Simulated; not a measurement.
# LiBr+ (doublet): PBE, r2SCAN, PBE0 over a scan of the distance Br1–Li2, cc-pVDZ, part 2 of 3

Gaussian basis; cc-pVDZ, all electrons in the functionals.

## (19) r2SCAN, 4.070 Å

in.yaml reads:

```yaml
crystal:
  periodic: [false, false, false]
  atoms:
    - {symbol: Br, position_ang: [0.000000, 0.000000, 0.000000]}
    - {symbol: Li, position_ang: [0.000000, 0.000000, 4.070000]}
basis:
  gaussian: {orbitals: cc-pVDZ}
total_charge: 1
magnetization: {spin_polarized: true, initial_magnetization: 1}
hamiltonian: {xc: {name: r2SCAN}}
```

Run with:

```console
$ dft run in.yaml --threads 1 --pin off --events-out ev --progress --plain --max-ram 2393MiB
```

The program printed (excerpt; [...] marks lines left out):

```text
Functional definition: r2SCAN
  name "r2SCAN"
  cite "Furness, Kaplan, Ning, Perdew & Sun, J. Phys. Chem. Lett. 11, 8208 (2020) doi:10.1021/acs.jpclett.0c02405"
  cite "Furness, Kaplan, Ning, Perdew & Sun, J. Phys. Chem. Lett. 11, 9248 (2020) doi:10.1021/acs.jpclett.0c03077"
  parent r2scan
[...]
485 factors; their error is unknown
[...]
mean field -70242.19892927 eV, -2581.3531987782 hartree, gradient 1.8e-6 eV, S^2 0.752773; 8 other end points of the search recorded, 0 dependent functions left out
reference -70242.19896139 eV, -2581.3531999586 hartree; 19, 18 occupied and 22, 23 virtual orbitals, 485 factors
Total energy: -70242.19896139 eV, -2581.3531999586 hartree
```

Run time: 11 s. Hardware: 1 thread of Arm Neoverse V1, shared host.

From the report: ⟨S²⟩ of the determinant 0.753 (pure doublet: 0.75).

From 2.512 Å: +33.2 kJ/mol.

## (20) r2SCAN, 4.597 Å

in.yaml reads:

```yaml
crystal:
  periodic: [false, false, false]
  atoms:
    - {symbol: Br, position_ang: [0.000000, 0.000000, 0.000000]}
    - {symbol: Li, position_ang: [0.000000, 0.000000, 4.597000]}
basis:
  gaussian: {orbitals: cc-pVDZ}
total_charge: 1
magnetization: {spin_polarized: true, initial_magnetization: 1}
hamiltonian: {xc: {name: r2SCAN}}
output: {forces: true}
```

Launched as before.

The program printed (excerpt; [...] marks lines left out):

```text
Functional definition: r2SCAN
  name "r2SCAN"
  cite "Furness, Kaplan, Ning, Perdew & Sun, J. Phys. Chem. Lett. 11, 8208 (2020) doi:10.1021/acs.jpclett.0c02405"
  cite "Furness, Kaplan, Ning, Perdew & Sun, J. Phys. Chem. Lett. 11, 9248 (2020) doi:10.1021/acs.jpclett.0c03077"
  parent r2scan
[...]
485 factors; their error is unknown
[...]
mean field -70242.12903209 eV, -2581.3506301043 hartree, gradient 8.8e-6 eV, S^2 0.752615; 8 other end points of the search recorded, 0 dependent functions left out
[...]
reference -70242.12907135 eV, -2581.3506315469 hartree; 19, 18 occupied and 22, 23 virtual orbitals, 485 factors
Total energy: -70242.12907135 eV, -2581.3506315469 hartree
Atom 0 at     0.000000     0.000000     0.000000 Å, force     0.000000    -0.000000     0.097689 eV/Å
Atom 1 at     0.000000     0.000000     4.597000 Å, force     0.000000    -0.000000    -0.097689 eV/Å
Dipole moment:    -0.000000    -0.000000     4.109635 e Å
```

It took 14 s on 1 thread of Arm Neoverse V1, shared host.

From the report: ⟨S²⟩ of the determinant 0.753 (pure doublet: 0.75).

From 2.512 Å: +39.9 kJ/mol.

## (21) r2SCAN, 5.634 Å

in.yaml reads:

```yaml
crystal:
  periodic: [false, false, false]
  atoms:
    - {symbol: Br, position_ang: [0.000000, 0.000000, 0.000000]}
    - {symbol: Li, position_ang: [0.000000, 0.000000, 5.634000]}
basis:
  gaussian: {orbitals: cc-pVDZ}
total_charge: 1
magnetization: {spin_polarized: true, initial_magnetization: 1}
hamiltonian: {xc: {name: r2SCAN}}
```

Launched as before.

The program printed (excerpt; [...] marks lines left out):

```text
Functional definition: r2SCAN
  name "r2SCAN"
  cite "Furness, Kaplan, Ning, Perdew & Sun, J. Phys. Chem. Lett. 11, 8208 (2020) doi:10.1021/acs.jpclett.0c02405"
  cite "Furness, Kaplan, Ning, Perdew & Sun, J. Phys. Chem. Lett. 11, 9248 (2020) doi:10.1021/acs.jpclett.0c03077"
  parent r2scan
[...]
485 factors; their error is unknown
[...]
mean field -70242.06804378 eV, -2581.3483888252 hartree, gradient 4.1e-6 eV, S^2 0.752510; 8 other end points of the search recorded, 0 dependent functions left out
reference -70242.06809252 eV, -2581.3483906164 hartree; 19, 18 occupied and 22, 23 virtual orbitals, 485 factors
Total energy: -70242.06809252 eV, -2581.3483906164 hartree
```

Wall time 13 s (1 thread of Arm Neoverse V1, shared host).

From the report: ⟨S²⟩ of the determinant 0.753 (pure doublet: 0.75).

From 2.512 Å: +45.8 kJ/mol.

## (22) r2SCAN, 6.806 Å

Changes to in.yaml since step 21:

```diff
@@ -4,3 +4,3 @@
     - {symbol: Br, position_ang: [0.000000, 0.000000, 0.000000]}
-    - {symbol: Li, position_ang: [0.000000, 0.000000, 5.634000]}
+    - {symbol: Li, position_ang: [0.000000, 0.000000, 6.806000]}
 basis:
```

The command is unchanged.

The program printed (excerpt; [...] marks lines left out):

```text
Functional definition: r2SCAN
  name "r2SCAN"
  cite "Furness, Kaplan, Ning, Perdew & Sun, J. Phys. Chem. Lett. 11, 8208 (2020) doi:10.1021/acs.jpclett.0c02405"
  cite "Furness, Kaplan, Ning, Perdew & Sun, J. Phys. Chem. Lett. 11, 9248 (2020) doi:10.1021/acs.jpclett.0c03077"
  parent r2scan
[...]
485 factors; their error is unknown
[...]
mean field -70242.04204631 eV, -2581.3474334358 hartree, gradient 2.7e-6 eV, S^2 0.752481; 7 other end points of the search recorded, 0 dependent functions left out
reference -70242.04208958 eV, -2581.3474350258 hartree; 19, 18 occupied and 22, 23 virtual orbitals, 485 factors
Total energy: -70242.04208958 eV, -2581.3474350258 hartree
```

Wall time 14 s (1 thread of Arm Neoverse V1, shared host).

From the report: ⟨S²⟩ of the determinant 0.752 (pure doublet: 0.75).

From 2.512 Å: +48.3 kJ/mol.

## (23) r2SCAN, 8.570 Å

in.yaml reads:

```yaml
crystal:
  periodic: [false, false, false]
  atoms:
    - {symbol: Br, position_ang: [0.000000, 0.000000, 0.000000]}
    - {symbol: Li, position_ang: [0.000000, 0.000000, 8.570000]}
basis:
  gaussian: {orbitals: cc-pVDZ}
total_charge: 1
magnetization: {spin_polarized: true, initial_magnetization: 1}
hamiltonian: {xc: {name: r2SCAN}}
output: {forces: true}
```

Launched as before.

The program printed (excerpt; [...] marks lines left out):

```text
Functional definition: r2SCAN
  name "r2SCAN"
  cite "Furness, Kaplan, Ning, Perdew & Sun, J. Phys. Chem. Lett. 11, 8208 (2020) doi:10.1021/acs.jpclett.0c02405"
  cite "Furness, Kaplan, Ning, Perdew & Sun, J. Phys. Chem. Lett. 11, 9248 (2020) doi:10.1021/acs.jpclett.0c03077"
  parent r2scan
[...]
485 factors; their error is unknown
[...]
mean field -70242.02766838 eV, -2581.3469050566 hartree, gradient 1.1e-8 eV, S^2 0.752469; 8 other end points of the search recorded, 0 dependent functions left out
[...]
reference -70242.02767936 eV, -2581.3469054601 hartree; 19, 18 occupied and 22, 23 virtual orbitals, 485 factors
Total energy: -70242.02767936 eV, -2581.3469054601 hartree
Atom 0 at     0.000000     0.000000     0.000000 Å, force     0.000000    -0.000000     0.003992 eV/Å
Atom 1 at     0.000000     0.000000     8.570000 Å, force    -0.000000     0.000000    -0.003992 eV/Å
Dipole moment:    -0.000000     0.000000     7.873900 e Å
```

Wall time 18 s (1 thread of Arm Neoverse V1, shared host).

From the report: ⟨S²⟩ of the determinant 0.752 (pure doublet: 0.75).

From 2.512 Å: +49.7 kJ/mol.

## (24) PBE0, 2.045 Å

in.yaml reads:

```yaml
crystal:
  periodic: [false, false, false]
  atoms:
    - {symbol: Br, position_ang: [0.000000, 0.000000, 0.000000]}
    - {symbol: Li, position_ang: [0.000000, 0.000000, 2.045000]}
basis:
  gaussian: {orbitals: cc-pVDZ}
total_charge: 1
magnetization: {spin_polarized: true, initial_magnetization: 1}
hamiltonian: {xc: {name: PBE0}}
output: {forces: true, orbitals: {seedname: orbitals}}
```

Same command.

The program printed (excerpt; [...] marks lines left out):

```text
Functional definition: PBE0
  name "PBE0"
  cite "Adamo & Barone, J. Chem. Phys. 110, 6158 (1999) doi:10.1063/1.478522"
  cite "Perdew, Burke & Ernzerhof, Phys. Rev. Lett. 77, 3865 (1996) doi:10.1103/PhysRevLett.77.3865"
  parent pbe
[...]
445 factors; integrals over basis functions are off by at most 3.8e-4 eV
[...]
mean field -70233.78320228 eV, -2581.0439265159 hartree, gradient 3.5e-5 eV, S^2 0.752076; 1 other end points of the search recorded, 0 dependent functions left out
[...]
reference -70233.78326838 eV, -2581.0439289447 hartree; 19, 18 occupied and 22, 23 virtual orbitals, 445 factors
Total energy: -70233.78326838 eV, -2581.0439289447 hartree
Atom 0 at     0.000000     0.000000     0.000000 Å, force    -0.000000    -0.000000    -3.445151 eV/Å
Atom 1 at     0.000000     0.000000     2.045000 Å, force    -0.000000     0.000000     3.445151 eV/Å
Dipole moment:     0.000000     0.000000     1.478544 e Å
```

Run time: 2 s. Hardware: 1 thread of Arm Neoverse V1, shared host.

From the report: ⟨S²⟩ of the determinant 0.752 (pure doublet: 0.75).

## (25) PBE0, 2.257 Å

Changes to in.yaml since step 24:

```diff
@@ -4,3 +4,3 @@
     - {symbol: Br, position_ang: [0.000000, 0.000000, 0.000000]}
-    - {symbol: Li, position_ang: [0.000000, 0.000000, 2.045000]}
+    - {symbol: Li, position_ang: [0.000000, 0.000000, 2.257000]}
 basis:
```

The command is unchanged.

The program printed (excerpt; [...] marks lines left out):

```text
Functional definition: PBE0
  name "PBE0"
  cite "Adamo & Barone, J. Chem. Phys. 110, 6158 (1999) doi:10.1063/1.478522"
  cite "Perdew, Burke & Ernzerhof, Phys. Rev. Lett. 77, 3865 (1996) doi:10.1103/PhysRevLett.77.3865"
  parent pbe
[...]
445 factors; integrals over basis functions are off by at most 3.7e-4 eV
[...]
mean field -70234.26577138 eV, -2581.0616606028 hartree, gradient 3.1e-5 eV, S^2 0.752130; 1 other end points of the search recorded, 0 dependent functions left out
[...]
reference -70234.26583235 eV, -2581.0616628436 hartree; 19, 18 occupied and 22, 23 virtual orbitals, 445 factors
Total energy: -70234.26583235 eV, -2581.0616628436 hartree
Atom 0 at     0.000000     0.000000     0.000000 Å, force     0.000000    -0.000000    -1.354861 eV/Å
Atom 1 at     0.000000     0.000000     2.257000 Å, force     0.000000    -0.000000     1.354861 eV/Å
Dipole moment:     0.000000    -0.000000     1.659392 e Å
```

It took 2 s on 1 thread of Arm Neoverse V1, shared host.

From the report: ⟨S²⟩ of the determinant 0.752 (pure doublet: 0.75).

## (26) PBE0, 2.512 Å

in.yaml reads:

```yaml
crystal:
  periodic: [false, false, false]
  atoms:
    - {symbol: Br, position_ang: [0.000000, 0.000000, 0.000000]}
    - {symbol: Li, position_ang: [0.000000, 0.000000, 2.512400]}
basis:
  gaussian: {orbitals: cc-pVDZ}
total_charge: 1
magnetization: {spin_polarized: true, initial_magnetization: 1}
hamiltonian: {xc: {name: PBE0}}
output: {orbitals: {seedname: orbitals}}
```

Same command.

The program printed (excerpt; [...] marks lines left out):

```text
Functional definition: PBE0
  name "PBE0"
  cite "Adamo & Barone, J. Chem. Phys. 110, 6158 (1999) doi:10.1063/1.478522"
  cite "Perdew, Burke & Ernzerhof, Phys. Rev. Lett. 77, 3865 (1996) doi:10.1103/PhysRevLett.77.3865"
  parent pbe
[...]
445 factors; integrals over basis functions are off by at most 2.9e-4 eV
[...]
mean field -70234.44396271 eV, -2581.0682090136 hartree, gradient 4.0e-5 eV, S^2 0.752198; 1 other end points of the search recorded, 0 dependent functions left out
reference -70234.44401473 eV, -2581.0682109252 hartree; 19, 18 occupied and 22, 23 virtual orbitals, 445 factors
Total energy: -70234.44401473 eV, -2581.0682109252 hartree
```

Run time: 1.7 s. Hardware: 1 thread of Arm Neoverse V1, shared host.

From the report: ⟨S²⟩ of the determinant 0.752 (pure doublet: 0.75).

## (27) PBE0, 2.737 Å

Changes to in.yaml since step 26:

```diff
@@ -4,3 +4,3 @@
     - {symbol: Br, position_ang: [0.000000, 0.000000, 0.000000]}
-    - {symbol: Li, position_ang: [0.000000, 0.000000, 2.512400]}
+    - {symbol: Li, position_ang: [0.000000, 0.000000, 2.737000]}
 basis:
```

Launched as before.

The program printed (excerpt; [...] marks lines left out):

```text
Functional definition: PBE0
  name "PBE0"
  cite "Adamo & Barone, J. Chem. Phys. 110, 6158 (1999) doi:10.1063/1.478522"
  cite "Perdew, Burke & Ernzerhof, Phys. Rev. Lett. 77, 3865 (1996) doi:10.1103/PhysRevLett.77.3865"
  parent pbe
[...]
445 factors; integrals over basis functions are off by at most 3.1e-4 eV
[...]
mean field -70234.43834548 eV, -2581.0680025842 hartree, gradient 1.9e-5 eV, S^2 0.752252; 1 other end points of the search recorded, 0 dependent functions left out
reference -70234.43838920 eV, -2581.0680041910 hartree; 19, 18 occupied and 22, 23 virtual orbitals, 445 factors
Total energy: -70234.43838920 eV, -2581.0680041910 hartree
```

Wall time 1.8 s (1 thread of Arm Neoverse V1, shared host).

From the report: ⟨S²⟩ of the determinant 0.752 (pure doublet: 0.75).

From 2.512 Å: +0.5 kJ/mol.

## (28) PBE0, 3.009 Å

in.yaml reads:

```yaml
crystal:
  periodic: [false, false, false]
  atoms:
    - {symbol: Br, position_ang: [0.000000, 0.000000, 0.000000]}
    - {symbol: Li, position_ang: [0.000000, 0.000000, 3.009000]}
basis:
  gaussian: {orbitals: cc-pVDZ}
total_charge: 1
magnetization: {spin_polarized: true, initial_magnetization: 1}
hamiltonian: {xc: {name: PBE0}}
output: {forces: true, orbitals: {seedname: orbitals}}
```

Same command.

The program printed (excerpt; [...] marks lines left out):

```text
Functional definition: PBE0
  name "PBE0"
  cite "Adamo & Barone, J. Chem. Phys. 110, 6158 (1999) doi:10.1063/1.478522"
  cite "Perdew, Burke & Ernzerhof, Phys. Rev. Lett. 77, 3865 (1996) doi:10.1103/PhysRevLett.77.3865"
  parent pbe
[...]
445 factors; integrals over basis functions are off by at most 3.6e-4 eV
[...]
mean field -70234.35778489 eV, -2581.0650420371 hartree, gradient 1.7e-5 eV, S^2 0.752297; 1 other end points of the search recorded, 0 dependent functions left out
[...]
reference -70234.35782423 eV, -2581.0650434828 hartree; 19, 18 occupied and 22, 23 virtual orbitals, 445 factors
Total energy: -70234.35782423 eV, -2581.0650434828 hartree
Atom 0 at     0.000000     0.000000     0.000000 Å, force     0.000000    -0.000000     0.353417 eV/Å
Atom 1 at     0.000000     0.000000     3.009000 Å, force     0.000000    -0.000000    -0.353417 eV/Å
Dipole moment:    -0.000000     0.000000     2.403697 e Å
```

Run time: 2 s. Hardware: 1 thread of Arm Neoverse V1, shared host.

From the report: ⟨S²⟩ of the determinant 0.752 (pure doublet: 0.75).

From 2.512 Å: +8.3 kJ/mol.

## (29) PBE0, 3.463 Å

Changes to in.yaml since step 28:

```diff
@@ -4,3 +4,3 @@
     - {symbol: Br, position_ang: [0.000000, 0.000000, 0.000000]}
-    - {symbol: Li, position_ang: [0.000000, 0.000000, 3.009000]}
+    - {symbol: Li, position_ang: [0.000000, 0.000000, 3.463000]}
 basis:
```

The command is unchanged.

The program printed (excerpt; [...] marks lines left out):

```text
Functional definition: PBE0
  name "PBE0"
  cite "Adamo & Barone, J. Chem. Phys. 110, 6158 (1999) doi:10.1063/1.478522"
  cite "Perdew, Burke & Ernzerhof, Phys. Rev. Lett. 77, 3865 (1996) doi:10.1103/PhysRevLett.77.3865"
  parent pbe
[...]
445 factors; integrals over basis functions are off by at most 4.3e-4 eV
[...]
mean field -70234.19890257 eV, -2581.0592032195 hartree, gradient 8.3e-6 eV, S^2 0.752292; 1 other end points of the search recorded, 0 dependent functions left out
[...]
reference -70234.19894416 eV, -2581.0592047481 hartree; 19, 18 occupied and 22, 23 virtual orbitals, 445 factors
Total energy: -70234.19894416 eV, -2581.0592047481 hartree
Atom 0 at     0.000000     0.000000     0.000000 Å, force    -0.000000    -0.000000     0.318338 eV/Å
Atom 1 at     0.000000     0.000000     3.463000 Å, force     0.000000     0.000000    -0.318338 eV/Å
Dipole moment:    -0.000000    -0.000000     2.895059 e Å
```

It took 2.1 s on 1 thread of Arm Neoverse V1, shared host.

From the report: ⟨S²⟩ of the determinant 0.752 (pure doublet: 0.75).

From 2.512 Å: +23.6 kJ/mol.

## (30) PBE0, 4.070 Å

in.yaml reads:

```yaml
crystal:
  periodic: [false, false, false]
  atoms:
    - {symbol: Br, position_ang: [0.000000, 0.000000, 0.000000]}
    - {symbol: Li, position_ang: [0.000000, 0.000000, 4.070000]}
basis:
  gaussian: {orbitals: cc-pVDZ}
total_charge: 1
magnetization: {spin_polarized: true, initial_magnetization: 1}
hamiltonian: {xc: {name: PBE0}}
output: {orbitals: {seedname: orbitals}}
```

Launched as before.

The program printed (excerpt; [...] marks lines left out):

```text
Functional definition: PBE0
  name "PBE0"
  cite "Adamo & Barone, J. Chem. Phys. 110, 6158 (1999) doi:10.1063/1.478522"
  cite "Perdew, Burke & Ernzerhof, Phys. Rev. Lett. 77, 3865 (1996) doi:10.1103/PhysRevLett.77.3865"
  parent pbe
[...]
445 factors; integrals over basis functions are off by at most 5.1e-4 eV
[...]
mean field -70234.04632642 eV, -2581.0535961496 hartree, gradient 4.5e-6 eV, S^2 0.752170; 1 other end points of the search recorded, 0 dependent functions left out
reference -70234.04637498 eV, -2581.0535979341 hartree; 19, 18 occupied and 22, 23 virtual orbitals, 445 factors
Total energy: -70234.04637498 eV, -2581.0535979341 hartree
```

Wall time 2.3 s (1 thread of Arm Neoverse V1, shared host).

From the report: ⟨S²⟩ of the determinant 0.752 (pure doublet: 0.75).

From 2.512 Å: +38.4 kJ/mol.

Orbitals, density, ELF and potential are computed afterwards from the orbital file.

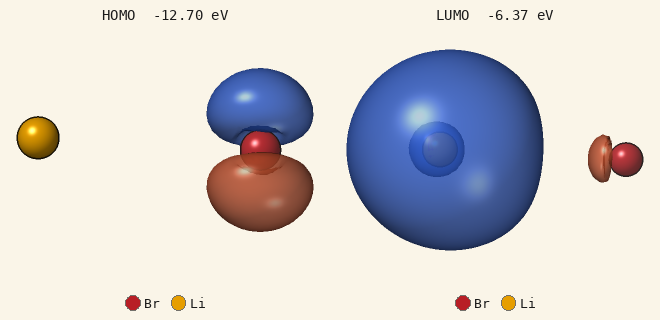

PBE0/cc-pVDZ orbitals (alpha spin) near the gap, drawn at the value that encloses 70 % of each; the two colours are the two signs.

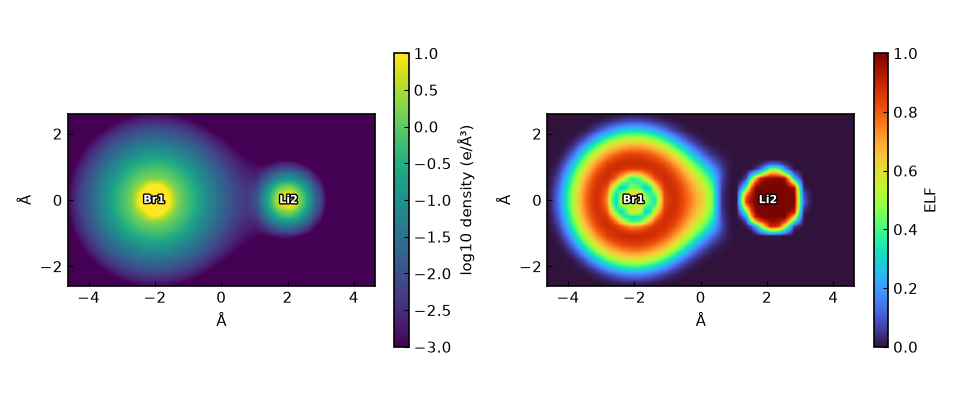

Density (left) and ELF (right) in a plane through or near 2 of the atoms.

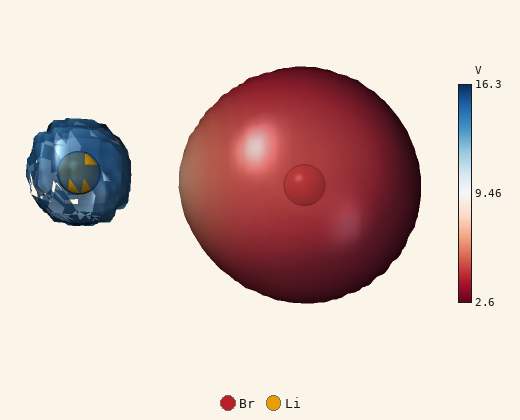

Electrostatic potential on the surface of density 0.002 e/bohr³; red is low, blue high. It runs from 2.60 V near Br1 to 16.32 V near Li2.

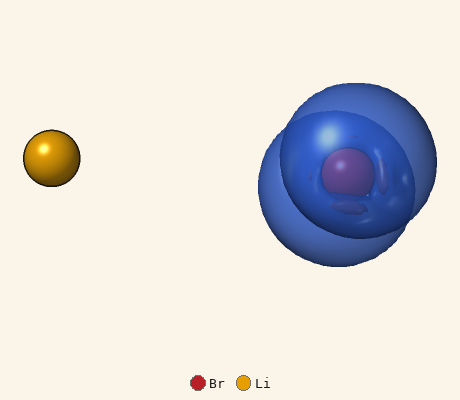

Spin density at ±0.03 e/Å³ (alpha excess blue, beta excess red).

## (31) PBE0, 4.597 Å

in.yaml reads:

```yaml
crystal:
  periodic: [false, false, false]
  atoms:
    - {symbol: Br, position_ang: [0.000000, 0.000000, 0.000000]}
    - {symbol: Li, position_ang: [0.000000, 0.000000, 4.597000]}
basis:
  gaussian: {orbitals: cc-pVDZ}
total_charge: 1
magnetization: {spin_polarized: true, initial_magnetization: 1}
hamiltonian: {xc: {name: PBE0}}
output: {forces: true, orbitals: {seedname: orbitals}}
```

Launched as before.

The program printed (excerpt; [...] marks lines left out):

```text
Functional definition: PBE0
  name "PBE0"
  cite "Adamo & Barone, J. Chem. Phys. 110, 6158 (1999) doi:10.1063/1.478522"
  cite "Perdew, Burke & Ernzerhof, Phys. Rev. Lett. 77, 3865 (1996) doi:10.1103/PhysRevLett.77.3865"
  parent pbe
[...]
445 factors; integrals over basis functions are off by at most 5.3e-4 eV
[...]
mean field -70233.97032007 eV, -2581.0508029677 hartree, gradient 4.9e-6 eV, S^2 0.752069; 1 other end points of the search recorded, 0 dependent functions left out
[...]
reference -70233.97037425 eV, -2581.0508049588 hartree; 19, 18 occupied and 22, 23 virtual orbitals, 445 factors
Total energy: -70233.97037425 eV, -2581.0508049588 hartree
Atom 0 at     0.000000     0.000000     0.000000 Å, force    -0.000000    -0.000000     0.107472 eV/Å
Atom 1 at     0.000000     0.000000     4.597000 Å, force     0.000000     0.000000    -0.107472 eV/Å
Dipole moment:    -0.000000    -0.000000     4.100403 e Å
```

Run time: 2.4 s. Hardware: 1 thread of Arm Neoverse V1, shared host.

From the report: ⟨S²⟩ of the determinant 0.752 (pure doublet: 0.75).

From 2.512 Å: +45.7 kJ/mol.

## (32) PBE0, 5.634 Å

in.yaml reads:

```yaml
crystal:
  periodic: [false, false, false]
  atoms:
    - {symbol: Br, position_ang: [0.000000, 0.000000, 0.000000]}
    - {symbol: Li, position_ang: [0.000000, 0.000000, 5.634000]}
basis:
  gaussian: {orbitals: cc-pVDZ}
total_charge: 1
magnetization: {spin_polarized: true, initial_magnetization: 1}
hamiltonian: {xc: {name: PBE0}}
output: {orbitals: {seedname: orbitals}}
```

The command is unchanged.

The program printed (excerpt; [...] marks lines left out):

```text
Functional definition: PBE0
  name "PBE0"
  cite "Adamo & Barone, J. Chem. Phys. 110, 6158 (1999) doi:10.1063/1.478522"
  cite "Perdew, Burke & Ernzerhof, Phys. Rev. Lett. 77, 3865 (1996) doi:10.1103/PhysRevLett.77.3865"
  parent pbe
[...]
447 factors; integrals over basis functions are off by at most 2.4e-4 eV
[...]
mean field -70233.90300742 eV, -2581.0483292735 hartree, gradient 8.6e-6 eV, S^2 0.751980; 1 other end points of the search recorded, 0 dependent functions left out
reference -70233.90306845 eV, -2581.0483315162 hartree; 19, 18 occupied and 22, 23 virtual orbitals, 447 factors
Total energy: -70233.90306845 eV, -2581.0483315162 hartree
```

It took 2.3 s on 1 thread of Arm Neoverse V1, shared host.

From the report: ⟨S²⟩ of the determinant 0.752 (pure doublet: 0.75).

From 2.512 Å: +52.2 kJ/mol.

(Part 2 of 3 ends here.)
